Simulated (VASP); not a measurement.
# Energy against moment in TiCo, part 3 of 3

Aim: the energy of TiCo as a function of its total moment. The start is a computed cell from the Materials Project.

VASP 6.6.1, plane waves and PAW; the level of theory is named at each step.

Still holding for the runs below: The k-mesh is coarse for a metal. A U on the itinerant d states of such a compound is hard to justify; it moves the bands at the Fermi level and favours large moments.

So far. Step 5 (Fixed spin moment, fixed moment 0.44): Energy at zero smearing: -14.13989 eV. Step 5 (Fixed spin moment, fixed moment 0.44): The run ends at a pressure of -9.47 GPa.

## Step 6: Fixed spin moment, fixed moment 0.66

Level of this step: LDA, DFT+U (Co d 4 eV), spin-polarised, total moment fixed; plane waves and PAW (Co, Ti_sv) (VASP).

INCAR

```
SYSTEM = TiCo
PREC = Accurate
ENCUT = 350
EDIFF = 1E-06
NELM = 150
ISMEAR = 1
SIGMA = 0.05
LREAL = .FALSE.
ALGO = Normal
GGA = CA
NBANDS = 19
ISPIN = 2
MAGMOM = 0.66 0
LDAU = .TRUE.
LDAUTYPE = 2
LDAUL = 2 -1
LDAUU = 4 0
LDAUJ = 0 0
LDAUPRINT = 1
LASPH = .TRUE.
LMAXMIX = 4
LORBIT = 11
LWAVE = .FALSE.
LCHARG = .FALSE.
AMIX = 0.2
BMIX = 1E-04
AMIX_MAG = 0.8
BMIX_MAG = 1E-04
NUPDOWN = 0.66
```

POSCAR

```
TiCo
1.0
    2.9861109900      0.0000000000      0.0000000000
    0.0000000000      2.9861109900      0.0000000000
    0.0000000000      0.0000000000      2.9861109900
Co Ti
1 1
Direct
    0.5000000000      0.5000000000      0.5000000000
    0.0000000000      0.0000000000      0.0000000000
```

KPOINTS

```
Automatic mesh
0
Gamma
8 8 8
0 0 0
```

The projector-augmented-wave data sets are Co and Ti_sv (LDA family, release 64).

The run is started by

```
$ mpirun -np 1 vasp_std
```

Output:

```text
[... set-up lines as in an earlier step ...]
 entering main loop
       N       E                     dE             d eps       ncg     rms          rms(c)
DAV:   1     0.136216410909E+03    0.13622E+03   -0.78141E+03  2732   0.106E+03
DAV:   2    -0.893276578434E+01   -0.14515E+03   -0.13994E+03  2692   0.286E+02
DAV:   3    -0.160056434850E+02   -0.70729E+01   -0.69736E+01  3085   0.743E+01
DAV:   4    -0.162118745734E+02   -0.20623E+00   -0.20581E+00  3274   0.113E+01
[...]
DAV:  16    -0.142179472067E+02   -0.19338E-04   -0.81971E-05  3988   0.701E-02    0.126E-02
DAV:  17    -0.142179490257E+02   -0.18189E-05   -0.63206E-06  2990   0.359E-02    0.862E-03
DAV:  18    -0.142179491971E+02   -0.17142E-06   -0.11888E-06  1814   0.103E-02
   1 F= -.14217949E+02 E0= -.14218015E+02  d E =0.198301E-03  mag=     0.6600
```

Elapsed: 9.4 s, on 1 MPI rank of Intel Xeon 6975P-C (Granite Rapids), shared host; peak memory 0.12 GiB.

OUTCAR, selected parts (step 6):

```text
  Total       -1.6097583     -1.6097583     -1.6097583      0.0000000     -0.0000000      0.0000000
  in kB      -96.8619958    -96.8619958    -96.8619958      0.0000000     -0.0000000      0.0000000
  external PRESSURE =     -96.8619958 kB  Pullay stress =       0.0000000 kB

  FREE ENERGIE OF THE ION-ELECTRON SYSTEM (eV)
  ---------------------------------------------------
  free  energy   TOTEN  =       -14.2179491971 eV

  energy  without entropy=      -14.2181474984  energy(sigma->0) =      -14.21801530

 magnetization (x)
# of ion       s       p       d       tot
------------------------------------------
    1        0.027  -0.057   1.448   1.418
    2       -0.010  -0.044  -0.470  -0.523
--------------------------------------------------
tot          0.017  -0.101   0.979   0.894

[... 3 parts as in an earlier step ...]

[... 1 further part left out ...]
[key lines of the parts left out:]
E-fermi :   9.9431
```

Spin moment in the PAW sphere by atom:

```tsv
atom	spin moment in the PAW sphere (μB)
Co1	1.42
Ti2	-0.52
```

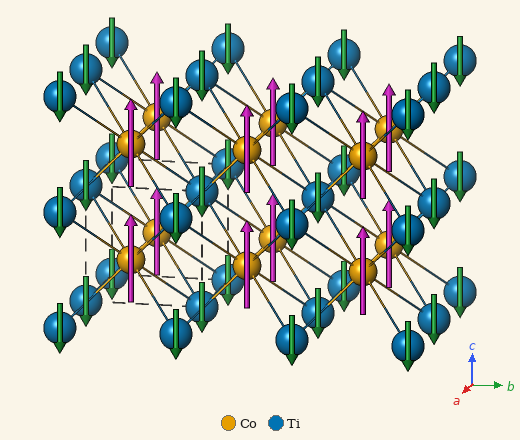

Spin moment in the PAW sphere as arrows, the longest 1.42 μB. Up and down stand for the sign. Arrows give size and sign along the axis of quantisation, drawn up and down the page. Each arrow also spans its atom, so small moments look longer than they are. The two directions have two colours. 2×3×2 cells are drawn. Some periodic images of atoms are drawn too.

Energy at zero smearing: -14.21802 eV.

## Step 7: Fixed spin moment, fixed moment 0.88

Changes to INCAR since step 6:

```diff
@@ -12,3 +12,3 @@
 ISPIN = 2
-MAGMOM = 0.66 0
+MAGMOM = 0.88 0
 LDAU = .TRUE.
@@ -28,2 +28,2 @@
 BMIX_MAG = 1E-04
-NUPDOWN = 0.66
+NUPDOWN = 0.88
```

POSCAR is that of step 6.

KPOINTS is that of step 6.

The run is started by

```
$ mpirun -np 1 vasp_std
```

Output:

```text
[... set-up lines as in an earlier step ...]
 entering main loop
       N       E                     dE             d eps       ncg     rms          rms(c)
DAV:   1     0.136216179306E+03    0.13622E+03   -0.78136E+03  2732   0.106E+03
DAV:   2    -0.888868848524E+01   -0.14510E+03   -0.13982E+03  2683   0.286E+02
DAV:   3    -0.159838408771E+02   -0.70952E+01   -0.69957E+01  3082   0.744E+01
DAV:   4    -0.161923921346E+02   -0.20855E+00   -0.20801E+00  3268   0.113E+01
[...]
DAV:  16    -0.142630439699E+02   -0.12811E-04   -0.19758E-05  3174   0.455E-02    0.135E-02
DAV:  17    -0.142630452439E+02   -0.12740E-05   -0.45587E-06  2592   0.280E-02    0.710E-03
DAV:  18    -0.142630453454E+02   -0.10151E-06   -0.67217E-06  2819   0.242E-02
   1 F= -.14263045E+02 E0= -.14262864E+02  d E =-.543450E-03  mag=     0.8800
```

Run time: 9.4 s. Hardware: 1 MPI rank; peak memory 0.12 GiB.

Parts of OUTCAR (step 7):

```text
  Total       -1.5729449     -1.5729449     -1.5729449      0.0000000     -0.0000000     -0.0000000
  in kB      -94.6468678    -94.6468678    -94.6468678      0.0000000     -0.0000000     -0.0000000
  external PRESSURE =     -94.6468678 kB  Pullay stress =       0.0000000 kB

  FREE ENERGIE OF THE ION-ELECTRON SYSTEM (eV)
  ---------------------------------------------------
  free  energy   TOTEN  =       -14.2630453454 eV

  energy  without entropy=      -14.2625018955  energy(sigma->0) =      -14.26286420

 magnetization (x)
# of ion       s       p       d       tot
------------------------------------------
    1        0.026  -0.050   1.482   1.457
    2       -0.007  -0.041  -0.335  -0.383
--------------------------------------------------
tot          0.018  -0.091   1.147   1.074

[... 3 parts as in an earlier step ...]

[... 1 further part left out ...]
[key lines of the parts left out:]
E-fermi :   9.7301
```

Spin moment in the PAW sphere by atom:

```tsv
atom	spin moment in the PAW sphere (μB)
Co1	1.46
Ti2	-0.38
```

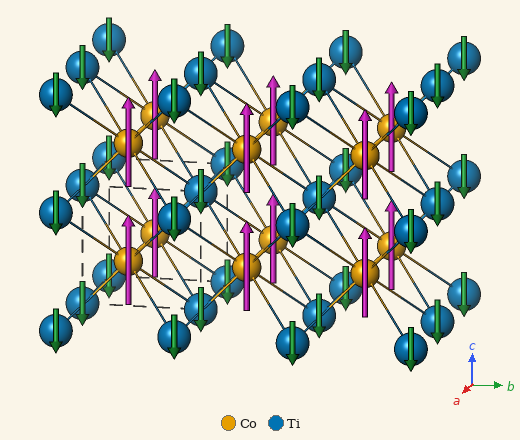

Spin moment in the PAW sphere as arrows, the longest 1.46 μB. Up and down stand for the sign. Arrows give size and sign along the axis of quantisation, drawn up and down the page. Each arrow also spans its atom, so small moments look longer than they are. The two directions have two colours. 2×3×2 cells are drawn. Some periodic images of atoms are drawn too.

Energy at zero smearing: -14.26286 eV.

## Step 8: Fixed spin moment, fixed moment 1.1

Changes to INCAR since step 7:

```diff
@@ -12,3 +12,3 @@
 ISPIN = 2
-MAGMOM = 0.88 0
+MAGMOM = 1.1 0
 LDAU = .TRUE.
@@ -28,2 +28,2 @@
 BMIX_MAG = 1E-04
-NUPDOWN = 0.88
+NUPDOWN = 1.1
```

POSCAR is that of step 7.

KPOINTS is that of step 7.

The run is started by

```
$ mpirun -np 1 vasp_std
```

Output:

```text
[... set-up lines as in an earlier step ...]
 entering main loop
       N       E                     dE             d eps       ncg     rms          rms(c)
DAV:   1     0.136217567132E+03    0.13622E+03   -0.78140E+03  2732   0.106E+03
DAV:   2    -0.881521065861E+01   -0.14503E+03   -0.13975E+03  2683   0.286E+02
DAV:   3    -0.159351377171E+02   -0.71199E+01   -0.70301E+01  3088   0.746E+01
DAV:   4    -0.161447826727E+02   -0.20964E+00   -0.20913E+00  3280   0.113E+01
[...]
DAV:  14    -0.142743284082E+02   -0.26938E-03   -0.74232E-04  3698   0.190E-01    0.301E-02
DAV:  15    -0.142743415337E+02   -0.13126E-04   -0.45846E-05  3387   0.490E-02    0.112E-02
DAV:  16    -0.142743422704E+02   -0.73666E-06   -0.44727E-06  2710   0.158E-02
   1 F= -.14274342E+02 E0= -.14274294E+02  d E =-.145791E-03  mag=     1.1000
```

Run time: 8.4 s. Hardware: 1 MPI rank; peak memory 0.13 GiB.

Parts of OUTCAR (step 8):

```text
  Total       -1.5881770     -1.5881770     -1.5881770      0.0000000     -0.0000000     -0.0000000
  in kB      -95.5634106    -95.5634106    -95.5634106      0.0000000     -0.0000000     -0.0000000
  external PRESSURE =     -95.5634106 kB  Pullay stress =       0.0000000 kB

  FREE ENERGIE OF THE ION-ELECTRON SYSTEM (eV)
  ---------------------------------------------------
  free  energy   TOTEN  =       -14.2743422704 eV

  energy  without entropy=      -14.2741964792  energy(sigma->0) =      -14.27429367

 magnetization (x)
# of ion       s       p       d       tot
------------------------------------------
    1        0.026  -0.030   1.505   1.500
    2       -0.005  -0.030  -0.225  -0.259
--------------------------------------------------
tot          0.021  -0.060   1.280   1.240

[... 3 parts as in an earlier step ...]

[... 1 further part left out ...]
[key lines of the parts left out:]
E-fermi :   9.4328
```

Energy at zero smearing: -14.27429 eV.

The run ends at a pressure of -9.56 GPa.

## Step 9: Fixed spin moment, fixed moment 1.32

Changes to INCAR since step 8:

```diff
@@ -12,3 +12,3 @@
 ISPIN = 2
-MAGMOM = 1.1 0
+MAGMOM = 1.32 0
 LDAU = .TRUE.
@@ -28,2 +28,2 @@
 BMIX_MAG = 1E-04
-NUPDOWN = 1.1
+NUPDOWN = 1.32
```

POSCAR is that of step 8.

KPOINTS is that of step 8.

The run is started by

```
$ mpirun -np 1 vasp_std
```

Output:

```text
[... set-up lines as in an earlier step ...]
 entering main loop
       N       E                     dE             d eps       ncg     rms          rms(c)
DAV:   1     0.136238443489E+03    0.13624E+03   -0.78140E+03  2732   0.107E+03
DAV:   2    -0.868785896501E+01   -0.14493E+03   -0.13967E+03  2683   0.286E+02
DAV:   3    -0.158132895465E+02   -0.71254E+01   -0.70160E+01  3091   0.744E+01
DAV:   4    -0.160233649742E+02   -0.21008E+00   -0.20956E+00  3277   0.114E+01
[...]
DAV:  16    -0.142333269998E+02   -0.44165E-05   -0.11649E-05  3297   0.252E-02    0.144E-02
DAV:  17    -0.142333252091E+02    0.17906E-05   -0.71343E-06  2912   0.256E-02    0.589E-03
DAV:  18    -0.142333252749E+02   -0.65728E-07   -0.45339E-07  1444   0.731E-03
   1 F= -.14233325E+02 E0= -.14233023E+02  d E =-.905472E-03  mag=     1.3200
```

Wall time 9.2 s (1 MPI rank); peak memory 0.12 GiB.

Parts of OUTCAR (step 9):

```text
  Total       -1.5973880     -1.5973880     -1.5973880      0.0000000      0.0000000     -0.0000000
  in kB      -96.1176518    -96.1176518    -96.1176518      0.0000000      0.0000000     -0.0000000
  external PRESSURE =     -96.1176518 kB  Pullay stress =       0.0000000 kB

  FREE ENERGIE OF THE ION-ELECTRON SYSTEM (eV)
  ---------------------------------------------------
  free  energy   TOTEN  =       -14.2333252749 eV

  energy  without entropy=      -14.2324198026  energy(sigma->0) =      -14.23302345

 magnetization (x)
# of ion       s       p       d       tot
------------------------------------------
    1        0.026  -0.013   1.516   1.528
    2       -0.004  -0.019  -0.100  -0.123
--------------------------------------------------
tot          0.022  -0.033   1.416   1.406

[... 3 parts as in an earlier step ...]

[... 1 further part left out ...]
[key lines of the parts left out:]
E-fermi :   9.1360
```

Spin moment in the PAW sphere by atom:

```tsv
atom	spin moment in the PAW sphere (μB)
Co1	1.53
Ti2	-0.12
```

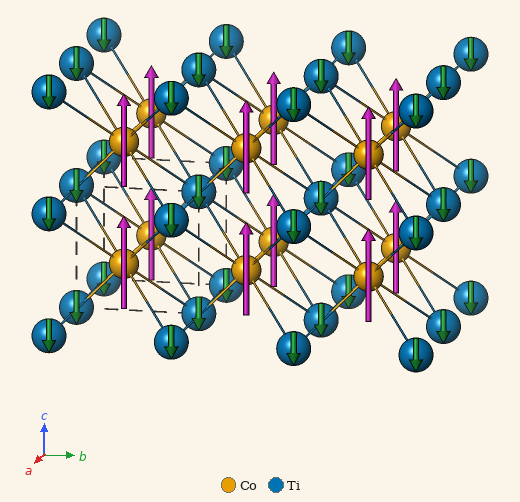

Spin moment in the PAW sphere as arrows, the longest 1.53 μB. Up and down stand for the sign. Arrows give size and sign along the axis of quantisation, drawn up and down the page. Each arrow also spans its atom, so small moments look longer than they are. The two directions have two colours. 2×3×2 cells are drawn. Some periodic images of atoms are drawn too.

Energy at zero smearing: -14.23302 eV.

## Step 10: Fixed spin moment, fixed moment 1.54

Changes to INCAR since step 9:

```diff
@@ -12,3 +12,3 @@
 ISPIN = 2
-MAGMOM = 1.32 0
+MAGMOM = 1.54 0
 LDAU = .TRUE.
@@ -28,2 +28,2 @@
 BMIX_MAG = 1E-04
-NUPDOWN = 1.32
+NUPDOWN = 1.54
```

POSCAR is that of step 9.

KPOINTS is that of step 9.

The run is started by

```
$ mpirun -np 1 vasp_std
```

Output:

```text
[... set-up lines as in an earlier step ...]
 entering main loop
       N       E                     dE             d eps       ncg     rms          rms(c)
DAV:   1     0.136264124774E+03    0.13626E+03   -0.78142E+03  2732   0.107E+03
DAV:   2    -0.853789501036E+01   -0.14480E+03   -0.13975E+03  2683   0.287E+02
DAV:   3    -0.156754860223E+02   -0.71376E+01   -0.70195E+01  3080   0.744E+01
DAV:   4    -0.158878411530E+02   -0.21236E+00   -0.21183E+00  3304   0.114E+01
[...]
DAV:  14    -0.141748166278E+02   -0.16504E-03   -0.23711E-04  3643   0.111E-01    0.269E-02
DAV:  15    -0.141748364831E+02   -0.19855E-04   -0.10326E-04  3647   0.607E-02    0.162E-02
DAV:  16    -0.141748364493E+02    0.33748E-07   -0.34526E-06  2727   0.151E-02
   1 F= -.14174836E+02 E0= -.14174784E+02  d E =-.158754E-03  mag=     1.5400
```

Elapsed: 8.4 s, on 1 MPI rank; peak memory 0.12 GiB.

From OUTCAR (step 10):

```text
  Total       -1.5007063     -1.5007063     -1.5007063      0.0000000      0.0000000      0.0000000
  in kB      -90.3001452    -90.3001452    -90.3001452      0.0000000      0.0000000      0.0000000
  external PRESSURE =     -90.3001452 kB  Pullay stress =       0.0000000 kB

  FREE ENERGIE OF THE ION-ELECTRON SYSTEM (eV)
  ---------------------------------------------------
  free  energy   TOTEN  =       -14.1748364493 eV

  energy  without entropy=      -14.1746776958  energy(sigma->0) =      -14.17478353

 magnetization (x)
# of ion       s       p       d       tot
------------------------------------------
    1        0.026   0.010   1.546   1.583
    2       -0.002  -0.007  -0.007  -0.015
--------------------------------------------------
tot          0.025   0.004   1.540   1.568

[... 3 parts as in an earlier step ...]

[... 1 further part left out ...]
[key lines of the parts left out:]
E-fermi :   8.9916
```

Energy at zero smearing: -14.17478 eV.

The run ends at a pressure of -9.03 GPa.

## Step 11: Summary

This step: fixed spin moments, LDA, DFT+U (Co d 4 eV); plane waves and PAW (VASP 6.6.1).

No new run; the numbers come from the runs before.

This step gave:

| Quantity | Value |
| --- | --- |
| free moment | 1.027 μB |
| magnetic energy | 501.8 meV/magnetic atom |

The energy above the free run by moment of the cell:

```tsv
moment of the cell (μB)	energy above the free run (meV/magnetic atom)
0.000	502
0.220	538
0.440	137
0.660	58.5
0.880	13.7
1.100	2.23
1.320	43.5
1.540	102
```

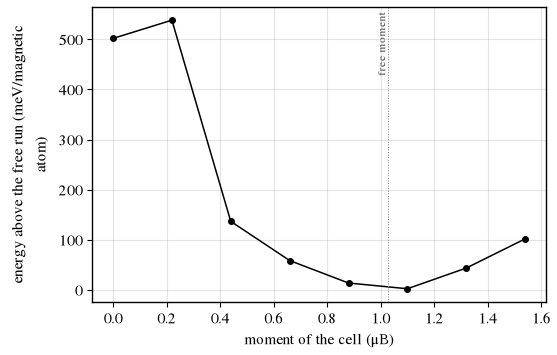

Energy above the free run against moment of the cell.

## Step 12: Summary of results

```yaml
free_moment: 1.03 μB
```

In words: Left free, the cell holds 1.03 μB. Forcing 1.54 μB costs 102 meV a magnetic atom. With U the runs can end in different orbital states, so steps in the curve are no smooth property of the moment. Magnetism lowers the energy, by the amount in the table. U on a cell of metallic elements alone is a test of sensitivity more than a model of the material.

[Lines on the potential files, build, host, timing and source positions are cut from VASP's logs without a mark.]

[Logs are printed without paths, hosts, clocks, repeated set-up lines and the standing remarks that a program may print on its own settings, such as how far it seeks lower states.]

[Hosts, paths, dates, database ids (printed as entryN), source tags and the programs' standing remarks are cut or masked in the printed files.]

[Runs that stopped without an error message from VASP are left out.]

[In band tables of VASP the shares of atoms and orbitals are scaled to a sum of 1 inside the atoms' spheres.]
